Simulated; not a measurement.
# VAu (P1): convergence with k mesh

Aim: find how far k mesh must go before the results for VAu settle, at r2SCAN. This setting moves, with any that are tied to it; all else stays.

Everything below comes from runs of the program. Logs are shortened: lines on timing, memory, paths and dates and some standing lists are left out, and cuts for length are marked.

### Step 1. The cell of the first run

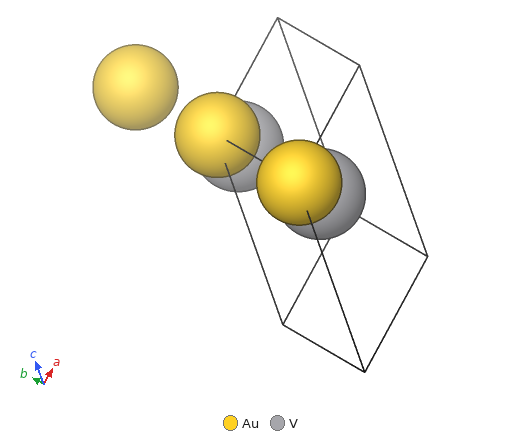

The structure, seen slightly off an axis (gold amber, vanadium grey).

The cell comes from a database or a generator and needn't be the stable form of this composition.

The cell isn't the ideal one: atoms moved at random, drawn with an rms of 0.05 Å.

### Step 2. With k mesh 3 × 3 × 3

The input, input.yaml:

```yaml
crystal:
  lattice:
    - [1.4104010158, 0.8142954061, 4.6110877943]
    - [-1.4104010158, 0.8142954061, 4.6110877943]
    - [0.0, -1.6285908123, 4.6110877943]
  atoms:
    - { symbol: Au, position: [0.022175, 0.001589, -0.021863] }
    - { symbol: V, position: [0.494259, 0.502019, 0.508475], spin: 2.0 }
hamiltonian:
  xc: r2scan
  pseudopotentials: { kind: paw }
magnetization:
  spin_polarized: true
kpoints:
  mp_grid: { grid: [3, 3, 3] }
scf:
  occupations: { method: fermi_dirac, width: 0.1 }
output:
  forces: true
  stress: true
  eigenvalues: true
```

Potentials or basis: built-in PAW.

Launch:

```
> dft run input.yaml --threads 2 --pin off --max-ram 5632MiB --backend cpu --events-out ev --progress --plain --runs-dir out
```

What it wrote:

```text
Warning: RAYON_NUM_THREADS=2 ignored (pool sized by the plan → 2); use --threads N
basis.fft_grid_basis auto: the FFT boxes are laid along the combinations [[1, 0, -1], [0, 1, -1], [0, 0, 1]] of the cell's own vectors, 2.821, 2.821 and 4.890 Å long. The dense box has 24×24×36 points. Along the cell's own vectors, as sized, it would have 36×36×36, 2.25 times as many. basis.fft_grid_basis: typed keeps the cell's own vectors: state it where this run's energies or levels are differenced outside the engine with another run's, or held beside a run that keeps those vectors.
Engine: dft, x86_64-unknown-linux-gnu
Pseudopotentials: kind: paw
Pseudopotential: Au, paw, valence charge 19, recommended cutoff 500 eV (meta_gga), Au.paw
Pseudopotential: V, paw, valence charge 13, recommended cutoff 500 eV (meta_gga), V.paw
Functional definition: r2SCAN
  parameter k0 = 0.174
  parameter k1 = 0.065
  parameter a1 = 4.9479
  exchange = r2scan_x(k0 = k0, k1 = k1, a1 = a1)
  correlation = r2scan_c
Crystal: 2 atoms, lattice volume = 31.775 Å³
Basis set: ecut = 500 eV, 821 PW (Γ), FFT grids on a1−a3, a2−a3, a3, exchange–correlation on 96×96×144 points (64 copies of the dense FFT grid, shifted against one another)
Bands: 21, of which v1, the nominal top of the filled ones, is band 16 counted from 1 (15 counted from 0)
Symmetry: 1 space group operations
Space group: P1 (ITA 1), of the structure as read, at distance tolerance 3.2e-5 Å
Magnetic group: BNS 1.1 (UNI 1), of the structure as read, at distance tolerance 3.2e-5 Å
k-points: 14 of 27 (time reversal used)
Non-local potential: Au, projectors of the file, l = 0: 3, l = 1: 2, l = 2: 2, l = 3: 1
Non-local potential: V, projectors of the file, l = 0: 3, l = 1: 2, l = 2: 3, l = 3: 1
PAW form: soft (Blöchl's): semilocal exchange-correlation on the pseudo side does not see the compensation charge
PAW frozen core: Au, regenerated for the run's functional (the file was generated under x = pbe(κ = 0.804, μ = 0.2195149727645171), c = pbe(β = 0.06672455060314922))
PAW frozen core: V, regenerated for the run's functional (the file was generated under x = pbe(κ = 0.804, μ = 0.2195149727645171), c = pbe(β = 0.06672455060314922))
PAW one-centre angular grid: Au, 590 points (default); XC on 160 Gauss nodes
PAW one-centre angular grid: V, 590 points (default); XC on 160 Gauss nodes
Initial density: superposition of atomic densities (chi_scale 0.1, normalization cell, long waves kept (reshape's long-wave potential 0.01 eV rms))
Starting moments: Σ|m| = 2 μB on 1 of 2 sites
Initial wavefunctions: pseudopotential atomic-orbital guess
Functional: x = r2scan, c = r2scan; τ floored in thin density (d = 2e-4 eV/Å³)
SCF iter   1: F=—  HF=-16085.290869 eV  |F-HF|=—  |Δ(HF+E_count)|=         —  Δρ=1.69e-1 (↑1.69e-1 ↓1.65e-1)  dr2=8.35e1  dr2_τ=5.85e-1  dr2_m=3.80e-2  M=1.811 μB ∫|m|=1.984 μB  β_m=1.00  ethr=3.10e-3  ⟨swp⟩=4.2  Hψ=2165  notcnv=0
Mixer restart at iter 1: flushing history
[... 41 lines left out ...]
SCF iter   2: F=-16080.541124 eV  HF=-16080.541124 eV  |F-HF|=1.10e-8  |Δ(HF+E_count)|=   3.42e-9  Δρ=2.97e-6 (↑2.97e-6 ↓2.81e-6)  dr2=1.78e-8  dr2_τ=5.88e-11  dr2_m=4.16e-10  M=0.831 μB ∫|m|=0.861 μB  ethr=1.15e-10  ⟨swp⟩=3.2  Hψ=1530  notcnv=0
SCF 3 converged in 2 iterations: F = -16080.541124 eV  dr2 = 1.78e-8
iter 1 solved again at ethr=5.54e-11 eV; its pass at ethr=3.13e-6 eV (dr2=1.77e-8 eV) is discarded
SCF iter   1: F=-16080.541124 eV  HF=-16080.541124 eV  |F-HF|=1.10e-8  |Δ(HF+E_count)|=         —  Δρ=2.97e-6 (↑2.97e-6 ↓2.81e-6)  dr2=1.77e-8  dr2_τ=5.87e-11  dr2_m=4.16e-10  M=0.831 μB ∫|m|=0.861 μB  ethr=5.54e-11  ⟨swp⟩=1.0  Hψ=3038  notcnv=0
preconditioner: auto → Kerker (q_TF=auto, 2.732 Å⁻¹)  [metal: Δε(μ)=0.090 eV  Ē_g=7.173 eV  σ=0.100 eV  W_gap=0.22  n_scr=16 (ndim 8)  ℏωp=26.3 eV  f_vac=0.000  D(μ)=1.75/eV (n_scr^D=22)]
spin=Collinear: Kerker preconditioning applied to the charge; magnetization (m = ρ↑ − ρ↓) channel mixes plain (no charge-response kernel on spin).
SCF iter   2: F=-16079.458366 eV  HF=-16080.697220 eV  |F-HF|=1.24e0  |Δ(HF+E_count)|=   1.56e-1  Δρ=5.03e-2 (↑5.03e-2 ↓1.48e-2)  dr2=1.37e0  dr2_τ=1.77e-2  dr2_m=1.56e-1  M=2.002 μB ∫|m|=2.041 μB  ethr=3.13e-6  ⟨swp⟩=1.0  Hψ=3271  notcnv=0
SCF iter   3: F=-16080.437994 eV  HF=-16080.535279 eV  |F-HF|=9.73e-2  |Δ(HF+E_count)|=   1.62e-1  Δρ=1.45e-2 (↑1.45e-2 ↓6.11e-3)  dr2=1.17e-1  dr2_τ=1.71e-3  dr2_m=2.25e-2  M=1.164 μB ∫|m|=1.195 μB  ethr=5.44e-6  ⟨swp⟩=1.0  Hψ=1980  notcnv=0
SCF iter   4: F=-16080.541004 eV  HF=-16080.541084 eV  |F-HF|=8.02e-5  |Δ(HF+E_count)|=   5.81e-3  Δρ=8.51e-4 (↑8.51e-4 ↓5.04e-4)  dr2=1.47e-4  dr2_τ=4.65e-6  dr2_m=9.66e-5  M=0.849 μB ∫|m|=0.878 μB  ethr=3.13e-6  ⟨swp⟩=1.0  Hψ=1925  notcnv=0
an SCF towards Hund's moment on open shells that bore less, with the run's symmetry operations kept, reached no lower state that the run goes on to. This is no proof of a minimum
SCF converged after 2 iterations
Magnetization: 0.8314 μB (16.4157 up, 15.5843 down)
Absolute magnetization: 0.8661 μB (∫|ρ↑−ρ↓|, with the PAW one-centre terms)
Spin contamination: 0.0376 ħ² per cell (⟨S²⟩ above its minimum at these occupations)
Per-site moments (μB) at R_I (Å): [(0.05040878219593829, 1.143483652580719), (0.6622951865745927, 1.143483652580719)]
Free energy (F): -16080.541124 eV
Harris-Foulkes:  -16080.541124 eV  (|F-HF|=1.10e-8)
Internal energy: -16080.482946 eV  (E = F + TS)
E sigma→0 (E₀):  -16080.512035 eV
Entropy (-TS):   -0.058178 eV (-29.089 meV/atom)
Fermi energy:    18.310873 eV
--- Per-component energies (eV) ---
  E_band       = -423.052362
  E_kinetic    = 937.469263
  E_local      = -2763.478842  (includes V_loc(G=0)·N_el)
  E_nonlocal   = 27.622714
  E_hartree    = 1204.892154
  E_xc         = -344.696053
  E_vxc        = -491.515574  (∫ρ·V_xc dr)
  E_paw        = -10850.265191  (= ΣΔE_a)
  E_vpaw       = -576.528983  (= ΣTr[D̂ρ^β])
  E_aug_tail   = 0.000946  (compensation charges beyond the density's cutoff)
  E_vtau       = 33.595038  (kinetic-family band-sum trace: ∫τ·v_τ [+ j·A + Jᵃ·Aᵃ] dr)
  E_ewald      = -4291.585831
  E_core_change = -0.442105  (= ΣΔE_core)
  E_smearing   = -0.058178  (= −TS)
  E_closure    = 0.000000  (closes the sum)
  Σ components = -16080.541124   (vs F -16080.541124, Δ=0.00e0)
--- Forces (eV/Å), atoms counted from 1 ---
  atom   1  Au    -0.10481810    -0.18702482     0.08747868
  atom   2  V      0.10481304     0.18701642    -0.08804402
  max |Σ_I F_I| component: 5.65e-4 eV/Å
--- Stress (GPa, compression-positive) ---
       -6.511991       0.041763      -0.180221
        0.041762      -6.604741       0.027606
       -0.180259       0.027631      -4.940594
  P = ⅓ Tr σ = -6.0191 GPa (-60.191 kbar)
--- Band table (eV; the first three rows and the last of 28) ---
  k-point 0 ↑: bands = ["-89.9961", "-49.1840", "-40.8651", "-40.6836", "-40.6831", "-21.8858", "-21.6249", "-21.6238", "8.6211", "11.3780", "13.0763", "13.0769", "14.5265", "14.5317", "16.3874", "17.5539", "18.2357", "18.2434", "19.6360", "19.6451", "24.1966"]
  k-point 1 ↑: bands = ["-89.9867", "-49.1354", "-40.8589", "-40.8427", "-40.7280", "-21.9400", "-21.8430", "-21.6981", "10.9855", "12.2556", "12.6634", "13.8669", "14.2449", "15.1257", "16.2644", "16.8370", "18.5822", "18.9406", "19.8397", "22.8863", "25.7983"]
  k-point 2 ↑: bands = ["-89.9867", "-49.1354", "-40.8594", "-40.8427", "-40.7276", "-21.9396", "-21.8430", "-21.6985", "10.9876", "12.2575", "12.6636", "13.8624", "14.2386", "15.1262", "16.2716", "16.8313", "18.5881", "18.9442", "19.8380", "22.8913", "25.8007"]
  k-point 13 ↓: bands = ["-89.9469", "-48.3019", "-40.8087", "-40.7999", "-40.6767", "-21.3342", "-20.9398", "-20.6965", "11.1309", "11.9441", "12.9887", "14.2342", "14.3059", "15.2342", "16.3393", "18.3398", "19.0460", "19.9070", "20.7535", "20.8700", "26.5495"]
```

Run time: 31 s. Hardware: 2 threads of Intel Xeon Platinum 8375C at 2.90GHz (Ice Lake), shared host; peak memory 0.46 GiB.

What came out:

```yaml
Free_energy: -16080.5411 eV
Pressure: -6.0 GPa
Largest_force: 0.232 eV/Å
Band_gap_on_the_k_mesh: none (metal or under the smearing width)
Net_moment: 0.83 μB per cell
Absolute_moment: 0.87 μB per cell
Site_moments: Au +0.05; V +0.66 μB
```

### Step 3. With k mesh 4 × 4 × 4

Edit input.yaml of step 2 so:

```diff
@@ -14,3 +14,3 @@
 kpoints:
-  mp_grid: { grid: [3, 3, 3] }
+  mp_grid: { grid: [4, 4, 4] }
 scf:
```

Potentials or basis: built-in PAW.

Launch:

```
> dft run input.yaml --threads 2 --pin off --max-ram 5632MiB --backend cpu --events-out ev --progress --plain --runs-dir out
```

Wall time 25 s (2 threads of Intel Xeon Platinum 8375C at 2.90GHz (Ice Lake), shared host); peak memory 0.56 GiB.

What came out:

| Item | Value |
| --- | --- |
| Free energy | -16080.1233 eV |
| Pressure | 3.8 GPa |
| Largest force | 0.177 eV/Å |
| Band gap on the k mesh | none (metal or under the smearing width) |
| Net moment | 1.90 μB per cell |
| Absolute moment | 1.96 μB per cell |
| Site moments | Au +0.04; V +1.66 μB |

### Step 4. With k mesh 5 × 5 × 5

Edit input.yaml of step 3 so:

```diff
@@ -14,3 +14,3 @@
 kpoints:
-  mp_grid: { grid: [4, 4, 4] }
+  mp_grid: { grid: [5, 5, 5] }
 scf:
```

Launch:

```
> dft run input.yaml --threads 2 --pin off --max-ram 5632MiB --backend cpu --events-out ev --progress --plain --runs-dir out
```

Wall time 50 s (2 threads of Intel Xeon Platinum 8375C at 2.90GHz (Ice Lake), shared host); peak memory 0.71 GiB.

Results:

| Item | Value |
| --- | --- |
| Free energy | -16080.1977 eV |
| Pressure | -3.5 GPa |
| Largest force | 0.159 eV/Å |
| Band gap on the k mesh | none (metal or under the smearing width) |
| Net moment | 1.10 μB per cell |
| Absolute moment | 1.11 μB per cell |
| Site moments | Au +0.06; V +0.92 μB |

### Step 5. With k mesh 6 × 6 × 6

Edit input.yaml of step 4 so:

```diff
@@ -14,3 +14,3 @@
 kpoints:
-  mp_grid: { grid: [5, 5, 5] }
+  mp_grid: { grid: [6, 6, 6] }
 scf:
```

Launch:

```
> dft run input.yaml --threads 2 --pin off --max-ram 5632MiB --backend cpu --events-out ev --progress --plain --runs-dir out
```

Run time: 35 s. Hardware: 2 threads of Intel Xeon Platinum 8375C at 2.90GHz (Ice Lake), shared host; peak memory 0.91 GiB.

Results:

| Quantity | Value |
| --- | --- |
| Free energy | -16080.1877 eV |
| Pressure | 3.8 GPa |
| Largest force | 0.175 eV/Å |
| Band gap on the k mesh | none (metal or under the smearing width) |
| Net moment | 2.09 μB per cell |
| Absolute moment | 2.14 μB per cell |
| Site moments | Au +0.07; V +1.77 μB |

### Step 6. With k mesh 8 × 8 × 8

Edit input.yaml of step 5 so:

```diff
@@ -14,3 +14,3 @@
 kpoints:
-  mp_grid: { grid: [6, 6, 6] }
+  mp_grid: { grid: [8, 8, 8] }
 scf:
```

Potentials or basis: built-in PAW.

Launch:

```
> dft run input.yaml --threads 2 --pin off --max-ram 5632MiB --backend cpu --events-out ev --progress --plain --runs-dir out
```

It took 2 min on 2 threads of Intel Xeon Platinum 8375C at 2.90GHz (Ice Lake), shared host; peak memory 1.6 GiB.

Results (log left out):

| Property | Result |
| --- | --- |
| Free energy | -16080.1788 eV |
| Pressure | 3.3 GPa |
| Largest force | 0.173 eV/Å |
| Band gap on the k mesh | none (metal or under the smearing width) |
| Net moment | 2.06 μB per cell |
| Absolute moment | 2.09 μB per cell |
| Site moments | Au +0.08; V +1.72 μB |

### Step 7. With k mesh 10 × 10 × 10

Edit input.yaml of step 6 so:

```diff
@@ -14,3 +14,3 @@
 kpoints:
-  mp_grid: { grid: [8, 8, 8] }
+  mp_grid: { grid: [10, 10, 10] }
 scf:
```

Launch:

```
> dft run input.yaml --threads 2 --pin off --max-ram 5632MiB --backend cpu --events-out ev --progress --plain --runs-dir out
```

It took 2.6 min on 2 threads of Intel Xeon Platinum 8375C at 2.90GHz (Ice Lake), shared host; peak memory 2.6 GiB.

It converged, with:

| Property | Result |
| --- | --- |
| Free energy | -16080.1841 eV |
| Pressure | 2.7 GPa |
| Largest force | 0.174 eV/Å |
| Band gap on the k mesh | none (metal or under the smearing width) |
| Net moment | 1.99 μB per cell |
| Absolute moment | 2.02 μB per cell |
| Site moments | Au +0.07; V +1.67 μB |

### Step 8. With k mesh 12 × 12 × 12

Edit input.yaml of step 7 so:

```diff
@@ -14,3 +14,3 @@
 kpoints:
-  mp_grid: { grid: [10, 10, 10] }
+  mp_grid: { grid: [12, 12, 12] }
 scf:
```

Launch:

```
> dft run input.yaml --threads 2 --pin off --max-ram 5632MiB --backend cpu --events-out ev --progress --plain --runs-dir out
```

Run time: 4.1 min. Hardware: 2 threads of Intel Xeon Platinum 8375C at 2.90GHz (Ice Lake), shared host; peak memory 4 GiB.

It converged, with:

```
Free energy            : -16080.1841 eV
Pressure               : 2.7 GPa
Largest force          : 0.173 eV/Å
Band gap on the k mesh : none (metal or under the smearing width)
Net moment             : 1.99 μB per cell
Absolute moment        : 2.02 μB per cell
Site moments           : Au +0.08; V +1.67 μB
```

### Step 9. With k mesh 15 × 15 × 15

Edit input.yaml of step 8 so:

```diff
@@ -14,3 +14,3 @@
 kpoints:
-  mp_grid: { grid: [12, 12, 12] }
+  mp_grid: { grid: [15, 15, 15] }
 scf:
```

Potentials or basis: built-in PAW.

Launch:

```
> dft run input.yaml --threads 2 --pin off --max-ram 5632MiB --backend cpu --events-out ev --progress --plain --runs-dir out
```

Wall time 6.5 min (2 threads of Intel Xeon Platinum 8375C at 2.90GHz (Ice Lake), shared host); peak memory 3.3 GiB.

It converged, with:

```yaml
Free_energy: -16080.1829 eV
Pressure: 2.7 GPa
Largest_force: 0.172 eV/Å
Band_gap_on_the_k_mesh: none (metal or under the smearing width)
Net_moment: 1.99 μB per cell
Absolute_moment: 2.02 μB per cell
Site_moments: Au +0.07; V +1.67 μB
```

### Step 10. With k mesh 18 × 18 × 18

Edit input.yaml of step 9 so:

```diff
@@ -14,3 +14,3 @@
 kpoints:
-  mp_grid: { grid: [15, 15, 15] }
+  mp_grid: { grid: [18, 18, 18] }
 scf:
```

Launch:

```
> dft run input.yaml --threads 2 --pin off --max-ram 5632MiB --backend cpu --events-out ev --progress --plain --runs-dir out
```

Run time: 5.5 min. Hardware: 2 threads of Intel Xeon Platinum 8375C at 2.90GHz (Ice Lake), shared host.

The run was cut off at its time limit.

### Step 11. Summary

| k mesh | energy less the tightest run, at zero smearing (meV/atom) | pressure (GPa) | largest force (eV/Å) | absolute moment (μB) | SCF cycles | CPU time (s) | peak memory (GiB) |
| --- | --- | --- | --- | --- | --- | --- | --- |
| 3 × 3 × 3 | -179.79 | -6.02 | 0.232 | 0.87 | 30 | 60 | 0.46 |
| 4 × 4 × 4 | 27.44 | 3.81 | 0.177 | 1.96 | 23 | 47 | 0.56 |
| 5 × 5 × 5 | -2.25 | -3.54 | 0.159 | 1.11 | 34 | 98 | 0.71 |
| 6 × 6 × 6 | -6.22 | 3.85 | 0.175 | 2.14 | 21 | 67 | 0.91 |
| 8 × 8 × 8 | 2.54 | 3.35 | 0.173 | 2.09 | 25 | 230 | 1.6 |
| 10 × 10 × 10 | -0.38 | 2.67 | 0.174 | 2.02 | 22 | 300 | 2.6 |
| 12 × 12 × 12 | -0.49 | 2.68 | 0.173 | 2.02 | 23 | 480 | 4 |
| 15 × 15 × 15 | 0.00 | 2.71 | 0.172 | 2.02 | 21 | 760 | 3.3 |
| 18 × 18 × 18 | timed out after 330 s | - | - | - | - | - | - |

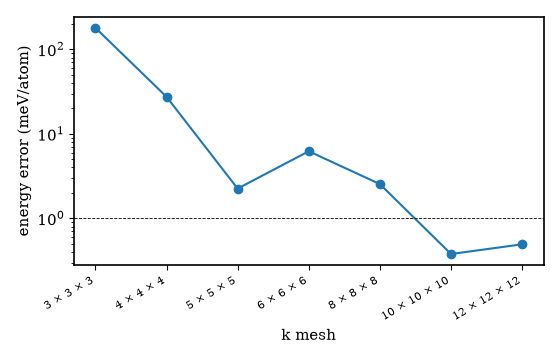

Size of the energy error against the tightest run, which is left out; errors under 0.01 meV/atom are drawn at 0.01, and the dashed line marks 1 meV/atom.

Against the tightest run, the energy stays within 1 meV/atom from 10 × 10 × 10 on; the pressure stays within 0.1 GPa from 10 × 10 × 10 on; the largest force stays within 0.005 eV/Å from 6 × 6 × 6 on; the absolute moment stays within 0.02 μB from 10 × 10 × 10 on. Meshes of other sizes hit other points, so gaps and Fermi surfaces needn't settle smoothly. The tightest run that finished is the yardstick and may itself not be fully converged.

Caveats: the magnetic or orbital state may not be the lowest.
